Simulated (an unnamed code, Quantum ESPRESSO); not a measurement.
**NaHO (R3m): zone-centre phonons**

Which modes does NaHO (R3m) have at the zone centre?

Method: DFT LDA, scalar-relativistic, plane waves, GBRV ultrasoft pseudopotentials, in Quantum ESPRESSO 7.5.

**1. Starting point**

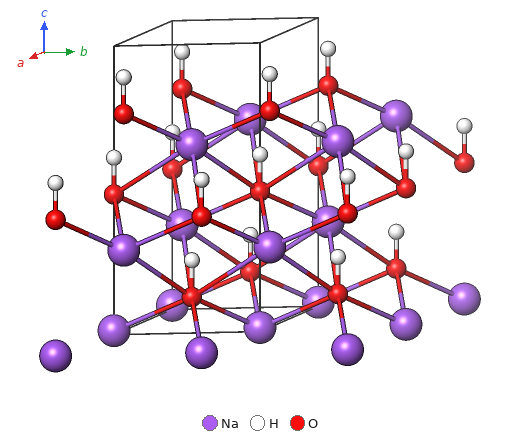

Start, viewed slightly off an axis; sodium purple, hydrogen white, oxygen red. 2×2×1 cells are drawn. This picture shows the conventional cell, with its axes. Bonds to atoms that aren't drawn are left out. Some periodic images of atoms are drawn too.

**2. A probe with smearing**

Before anything dear is run, a loose run with smearing shows whether this is a metal and how far the cell is from rest.

The input, probe.in:

```
&control
   calculation = 'scf'
   prefix = 'x'
   outdir = './tmp'
   pseudo_dir = './pseudo'
   tprnfor = .true.
   tstress = .true.
   verbosity = 'high'
/
&system
   ibrav = 0
   nat = 3
   ntyp = 3
   ecutwfc = 45.0
   ecutrho = 270.0
   occupations = 'smearing'
   smearing = 'gaussian'
   degauss = 0.01
/
&electrons
   conv_thr = 1.0d-07
   mixing_beta = 0.7
   electron_maxstep = 100
/
ATOMIC_SPECIES
 Na     22.9898  Na.upf
 H       1.0080  H.upf
 O      15.9990  O.upf
CELL_PARAMETERS angstrom
     1.905653380    1.100229490    2.540512330
    -1.905653380    1.100229490    2.540512330
     0.000000000   -2.200458990    2.540512330
ATOMIC_POSITIONS crystal
 Na     0.014030000   0.014030000   0.014030000
 H      0.613306000   0.613306000   0.613306000
 O      0.485869000   0.485869000   0.485869000
K_POINTS automatic
 6 6 6 0 0 0
```

The run is started by

```console
OMP_NUM_THREADS=1 mpirun -n 4 pw.x -nk 4 -in probe.in > probe.out
```

What it wrote:

```text
[banners, grids, parts of the stress and lines that vanish by symmetry left out]
Program PWSCF v.7.5
     Message from routine setup:
     using ibrav=0 with symmetry is DISCOURAGED, use correct ibrav instead
[...]
kinetic-energy cutoff     =      45.0000  Ry
     charge density cutoff     =     270.0000  Ry
     scf convergence threshold =      1.0E-07
[...]
Exchange-correlation= SLA  PZ   NOGX NOGC
                           (   1   1   0   0   0   0   0)
[...]
6 Sym. Ops. (no inversion) found
[...]
(     0          1          0      )
                  (     0          0          1      )
[...]
(  0.0000000  1.0000000  0.0000000 )
                  (  0.0000000  0.0000000  1.0000000 )
[...]
(     0          0          1      )
                  (     1          0          0      )
[...]
(     0          1          0      )
                  (     1          0          0      )
[...]
( -0.8660254 -0.5000000 -0.0000000 )
                  ( -0.0000000 -0.0000000  1.0000000 )
[...]
number of k points=    32  Gaussian smearing, width (Ry)=  0.0100
[...]
End of self-consistent calculation
[...]
the Fermi energy is     3.0561 ev
!    total energy              =    -128.69944359 Ry
[...]
convergence has been achieved in   7 iterations
[...]
atom    1 type  1   force =    -0.00000000    0.00000000    0.00400481
     atom    2 type  2   force =     0.00000000   -0.00000000    0.02936662
     atom    3 type  3   force =     0.00000000    0.00000000   -0.03337143
[...]
Total force =     0.044633     Total SCF correction =     0.000069
[...]
total   stress  (Ry/bohr**3)                   (kbar)     P=      -37.17
[...]
XML data file, charge density, pseudopotentials, collected wavefunctions

   JOB DONE.
```

Wall time 2.2 s (4 MPI ranks of Arm Neoverse V2, shared host); 8.4 s of CPU time.

This step gave:

* volume per atom: 10.65 Å³
* pressure: -3.716 GPa
* gap on the k-mesh: 3.077 eV

A gap of 3.1 eV opens on this mesh, so the crystal is taken as an insulator; the start stands at -3.7 GPa.

**3. Relaxation**

The harmonic expansion starts where the forces on the atoms vanish, and stress shifts the frequencies, so cell and atoms are relaxed with tight thresholds.

relax.in, as its differences from probe.in of step 2:

```diff
@@ -1,3 +1,3 @@
 &control
-   calculation = 'scf'
+   calculation = 'vc-relax'
    prefix = 'x'
@@ -7,3 +7,5 @@
    tstress = .true.
-   verbosity = 'high'
+   forc_conv_thr = 2.0d-05
+   etot_conv_thr = 1.0d-07
+   nstep = 40
 /
@@ -15,10 +17,14 @@
    ecutrho = 270.0
-   occupations = 'smearing'
-   smearing = 'gaussian'
-   degauss = 0.01
+   occupations = 'fixed'
+   nbnd = 10
 /
 &electrons
-   conv_thr = 1.0d-07
+   conv_thr = 1.0d-11
    mixing_beta = 0.7
    electron_maxstep = 100
+/
+&ions
+/
+&cell
+   press_conv_thr = 0.1
 /
```

The run is started by

```console
OMP_NUM_THREADS=1 mpirun -n 4 pw.x -nk 4 -in relax.in > relax.out
```

What it wrote:

```text
[banners, grids, parts of the stress and lines that vanish by symmetry left out]
[banner, memory and clock lines left out]
Program PWSCF v.7.5

[...]
kinetic-energy cutoff     =      45.0000  Ry
     charge density cutoff     =     270.0000  Ry
     scf convergence threshold =      1.0E-11
[...]
energy convergence thresh.=      1.0E-07
     force convergence thresh. =      2.0E-05
     press convergence thresh. =      1.0E-01
     Exchange-correlation= SLA  PZ   NOGX NOGC
                           (   1   1   0   0   0   0   0)
[...]
6 Sym. Ops. (no inversion) found
[...]
number of k points=    32
[...]
End of self-consistent calculation
[...]
highest occupied, lowest unoccupied level (ev):     1.2063    4.2842
!    total energy              =    -128.69944363 Ry
[...]
convergence has been achieved in  11 iterations
[...]
atom    1 type  1   force =     0.00000000    0.00000000    0.00403862
     atom    2 type  2   force =    -0.00000000   -0.00000000    0.02938975
     atom    3 type  3   force =    -0.00000000    0.00000000   -0.03342836
     Total force =     0.044694     Total SCF correction =     0.000006
[...]
total   stress  (Ry/bohr**3)                   (kbar)     P=      -37.53
[...]
number of bfgs steps    =   0
[...]
CELL_PARAMETERS (angstrom)
[...]
ATOMIC_POSITIONS (crystal)
Na               0.0143104084        0.0143104084        0.0143104084
H                0.6153465839        0.6153465839        0.6153465839
O                0.4835480077        0.4835480077        0.4835480077
[...]
New effective cutoffs (rho, wfc):  274.20   45.79
[...]
End of self-consistent calculation
[...]
highest occupied, lowest unoccupied level (ev):     1.3593    4.4058
!    total energy              =    -128.70081037 Ry
[...]
convergence has been achieved in   8 iterations
[...]
atom    1 type  1   force =     0.00000000    0.00000000    0.00302076
     atom    2 type  2   force =    -0.00000000   -0.00000000   -0.02979779
     atom    3 type  3   force =    -0.00000000    0.00000000    0.02677703
     Total force =     0.040175     Total SCF correction =     0.000001
[...]
total   stress  (Ry/bohr**3)                   (kbar)     P=      -56.33
[...]
number of bfgs steps    =   1
[...]
CELL_PARAMETERS (angstrom)
[...]
ATOMIC_POSITIONS (crystal)
Na               0.0147566372        0.0147566372        0.0147566372
[...]
New effective cutoffs (rho, wfc):  282.41   47.17
[...]
End of self-consistent calculation
[...]
highest occupied, lowest unoccupied level (ev):     1.6546    4.8800
!    total energy              =    -128.70344475 Ry
[...]
convergence has been achieved in   7 iterations
[...]
atom    1 type  1   force =    -0.00000000    0.00000000    0.00146690
     atom    2 type  2   force =     0.00000000   -0.00000000   -0.01563594
     atom    3 type  3   force =    -0.00000000    0.00000000    0.01416905
     Total force =     0.021152     Total SCF correction =     0.000004
[...]
total   stress  (Ry/bohr**3)                   (kbar)     P=      -36.75
[...]
number of bfgs steps    =   2
[...]
CELL_PARAMETERS (angstrom)
[...]
ATOMIC_POSITIONS (crystal)
[...]
New effective cutoffs (rho, wfc):  295.49   49.36
[...]
Total force =     0.003625     Total SCF correction =     0.000001
[...]
total   stress  (Ry/bohr**3)                   (kbar)     P=       -1.24
[...]
number of bfgs steps    =  15
[...]
highest occupied, lowest unoccupied level (ev):     2.2758    5.8197
!    total energy              =    -128.70534618 Ry
[...]
convergence has been achieved in   6 iterations
[...]
Total force =     0.002826     Total SCF correction =     0.000004
[...]
total   stress  (Ry/bohr**3)                   (kbar)     P=       -0.96
[...]
number of bfgs steps    =  16
[...]
highest occupied, lowest unoccupied level (ev):     2.2771    5.8238
!    total energy              =    -128.70534755 Ry
[...]
convergence has been achieved in   6 iterations
[...]
Total force =     0.001561     Total SCF correction =     0.000002
[...]
total   stress  (Ry/bohr**3)                   (kbar)     P=       -0.53
[...]
number of bfgs steps    =  17
[...]
New effective cutoffs (rho, wfc):  303.53   50.99
[...]
highest occupied, lowest unoccupied level (ev):     2.2765    5.8252
!    total energy              =    -128.70534819 Ry
[...]
convergence has been achieved in   6 iterations
[...]
atom    2 type  2   force =    -0.00000000   -0.00000000   -0.00010877
     atom    3 type  3   force =     0.00000000    0.00000000    0.00008440
     Total force =     0.000140     Total SCF correction =     0.000000
[...]
total   stress  (Ry/bohr**3)                   (kbar)     P=       -0.04
[...]
number of bfgs steps    =  18
[...]
CELL_PARAMETERS (angstrom)
[...]
ATOMIC_POSITIONS (crystal)
[...]
New effective cutoffs (rho, wfc):  303.53   50.99
[...]
End of self-consistent calculation
[...]
highest occupied, lowest unoccupied level (ev):     2.2759    5.8245
!    total energy              =    -128.70534822 Ry
[...]
convergence has been achieved in   6 iterations
[...]
atom    1 type  1   force =    -0.00000000    0.00000000    0.00000473
     atom    2 type  2   force =    -0.00000000    0.00000000    0.00000251
     atom    3 type  3   force =    -0.00000000   -0.00000000   -0.00000724
     Total force =     0.000009     Total SCF correction =     0.000000
[...]
total   stress  (Ry/bohr**3)                   (kbar)     P=        0.00
[...]
bfgs converged in  20 scf cycles and  19 bfgs steps
[...]
End of BFGS Geometry Optimization
     Final enthalpy           =    -128.7053482150 Ry
     File ./tmp/x.bfgs deleted, as requested
[...]
CELL_PARAMETERS (angstrom)
[...]
ATOMIC_POSITIONS (crystal)
[...]
H                0.6201341858        0.6201341858        0.6201341858
O                0.4824270759        0.4824270759        0.4824270759
[...]
Final scf calculation at the relaxed structure.
[...]
kinetic-energy cutoff     =      45.0000  Ry
     charge density cutoff     =     270.0000  Ry
     scf convergence threshold =      5.4E-13
[...]
press convergence thresh. =      1.0E-01
     Exchange-correlation= SLA  PZ   NOGX NOGC
                           (   1   1   0   0   0   0   0)
[...]
6 Sym. Ops. (no inversion) found
[...]
number of k points=    32
[...]
End of self-consistent calculation
[...]
highest occupied, lowest unoccupied level (ev):     2.2761    5.8245
!    total energy              =    -128.70504124 Ry
[...]
convergence has been achieved in  12 iterations
[...]
atom    1 type  1   force =    -0.00000000   -0.00000000   -0.00002841
     atom    2 type  2   force =     0.00000000    0.00000000    0.00005446
     atom    3 type  3   force =    -0.00000000   -0.00000000   -0.00002605
     Total force =     0.000067     Total SCF correction =     0.000000
[...]
total   stress  (Ry/bohr**3)                   (kbar)     P=        0.69
[...]
XML data file, charge density, pseudopotentials, collected wavefunctions
```

The job ended after 25 s (4 MPI ranks; 1.7 min of CPU time).

Relaxation path:

```
step  energy less that of the first step (eV)  largest force (eV/Å)  pressure (GPa)  volume (Å³)
   1                                   0.0000                0.8595           -3.75        31.96
   2                                  -0.0186                0.7661           -5.63        31.35
   3                                  -0.0544                0.4020           -3.67        30.02
   4                                  -0.0760                0.0430           -0.09        28.07
   5                                  -0.0765                0.0707            0.03        28.04
   6                                  -0.0771                0.0937            0.08        28.01
   7                                  -0.0778                0.1043            0.10        27.98
   8                                  -0.0787                0.1016            0.12        27.92
   9                                  -0.0796                0.0799            0.10        27.84
  10                                  -0.0800                0.0387            0.04        27.76
  11                                  -0.0800                0.0232            0.01        27.76
  12                                  -0.0800                0.0222           -0.03        27.76
  13                                  -0.0801                0.0375           -0.06        27.75
  14                                  -0.0801                0.0534           -0.09        27.74
  15                                  -0.0802                0.0660           -0.12        27.73
  16                                  -0.0803                0.0695           -0.12        27.70
  17                                  -0.0803                0.0519           -0.10        27.68
  18                                  -0.0803                0.0287           -0.05        27.68
  19                                  -0.0803                0.0028            0.00        27.68
  20                                  -0.0803                0.0002            0.00        27.68
  21                                  -0.0762                0.0014            0.07        27.68
```

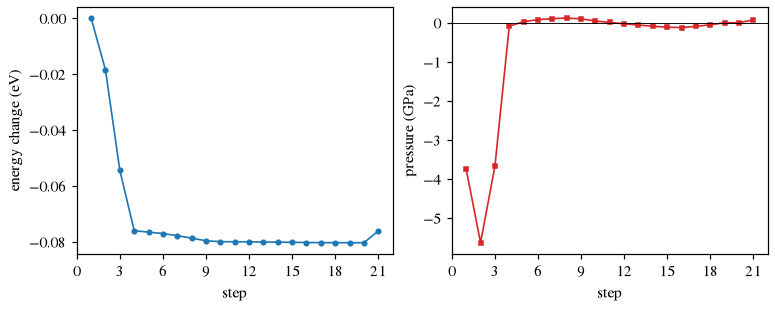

Energy and pressure along the relaxation.

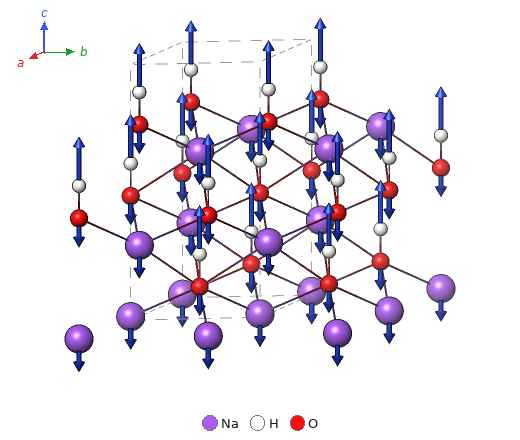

Displacements in the relaxation, exaggerated, measured against the changing cell; the longest in the cell stands for 0.05 Å. Bonds to atoms that aren't drawn are left out. 2×2×1 conventional cells are drawn. Some periodic images of atoms are drawn too.

```
conventional cell, symmetrised  before  after   change
                         a (Å)   3.811  3.661   -4.0 %
                         b (Å)   3.811  3.661   -4.0 %
                         c (Å)   7.622  7.155   -6.1 %
              volume (Å³/atom)   10.65   9.23  -13.4 %
```

The atoms that moved most (Å, as changes of fractional coordinates times the final cell):

```
atom     dx     dy      dz  length
  H2  0.000  0.000   0.049   0.049
  O3  0.000  0.000  -0.025   0.025
 Na1  0.000  0.000  -0.024   0.024
```

The relaxed structure:

```cif
data_structure
_symmetry_space_group_name_H-M 'P 1'
_symmetry_Int_Tables_number 1
_cell_length_a 3.1867
_cell_length_b 3.1867
_cell_length_c 3.1867
_cell_angle_alpha 70.110
_cell_angle_beta 70.110
_cell_angle_gamma 70.110
_cell_volume 27.68
loop_
_atom_site_label
_atom_site_type_symbol
_atom_site_fract_x
_atom_site_fract_y
_atom_site_fract_z
_atom_site_occupancy
Na1 Na 0.01064 0.01064 0.01064 1
H2 H 0.62013 0.62013 0.62013 1
O3 O 0.48243 0.48243 0.48243 1
```

The last row of the table of steps is pw.x's closing run on a basis chosen anew for the final cell, so its energy can jump.

Numbers from this step:

* volume per atom: 9.226 Å³
* pressure: 0.06967 GPa
* gap on the k-mesh: 3.548 eV

The volume changes by -13.4 % from the cell with which this run began.

**4. Ground state**

Perturbation theory inherits every error of the wavefunctions, so the threshold is set near the limit of the arithmetic. With a gap, occupations are fixed, which also allows the response to an electric field.

The input, scf.in:

```
&control
   calculation = 'scf'
   prefix = 'x'
   outdir = './tmp'
   pseudo_dir = './pseudo'
   tprnfor = .true.
   tstress = .true.
/
&system
   ibrav = 0
   nat = 3
   ntyp = 3
   ecutwfc = 45.0
   ecutrho = 270.0
   occupations = 'fixed'
   nbnd = 10
/
&electrons
   conv_thr = 1.0d-12
   mixing_beta = 0.7
   electron_maxstep = 100
/
ATOMIC_SPECIES
 Na     22.9898  Na.upf
 H       1.0080  H.upf
 O      15.9990  O.upf
CELL_PARAMETERS angstrom
     1.830321928    1.056736856    2.384989848
    -1.830321928    1.056736856    2.384989848
     0.000000000   -2.113473718    2.384989845
ATOMIC_POSITIONS crystal
 Na     0.010643738   0.010643738   0.010643738
 H      0.620134186   0.620134186   0.620134186
 O      0.482427076   0.482427076   0.482427076
K_POINTS automatic
 6 6 6 0 0 0
```

The run is started by

```console
OMP_NUM_THREADS=1 mpirun -n 4 pw.x -nk 4 -in scf.in > scf.out
```

What it wrote:

```text
[banners, grids, parts of the stress and lines that vanish by symmetry left out]
[banner, memory and clock lines left out]
Program PWSCF v.7.5

[...]
kinetic-energy cutoff     =      45.0000  Ry
     charge density cutoff     =     270.0000  Ry
     scf convergence threshold =      1.0E-12
[...]
Exchange-correlation= SLA  PZ   NOGX NOGC
                           (   1   1   0   0   0   0   0)
[...]
6 Sym. Ops. (no inversion) found
[...]
number of k points=    32
[...]
End of self-consistent calculation
[...]
highest occupied, lowest unoccupied level (ev):     2.2761    5.8245
!    total energy              =    -128.70504124 Ry
[...]
convergence has been achieved in  11 iterations
[...]
atom    1 type  1   force =     0.00000000    0.00000000   -0.00002830
     atom    2 type  2   force =    -0.00000000   -0.00000000    0.00005447
     atom    3 type  3   force =    -0.00000000    0.00000000   -0.00002617
     Total force =     0.000067     Total SCF correction =     0.000002
[...]
total   stress  (Ry/bohr**3)                   (kbar)     P=        0.70
[...]
XML data file, charge density, pseudopotentials, collected wavefunctions
```

Run time: 2 s. Hardware: 4 MPI ranks; 7.7 s of CPU time.

The cell stands at 0.070 GPa, close enough for phonons.

(Part 1 of 3 ends here.)

[Host names and launcher messages were left out of these logs when they were recorded.]

[Logs are printed without paths, hosts, clocks, repeated set-up lines and the standing remarks that a program may print on its own settings, such as how far it seeks lower states.]

[Hosts, paths, dates, database ids (printed as entryN), source tags and the programs' standing remarks are cut or masked in the printed files.]
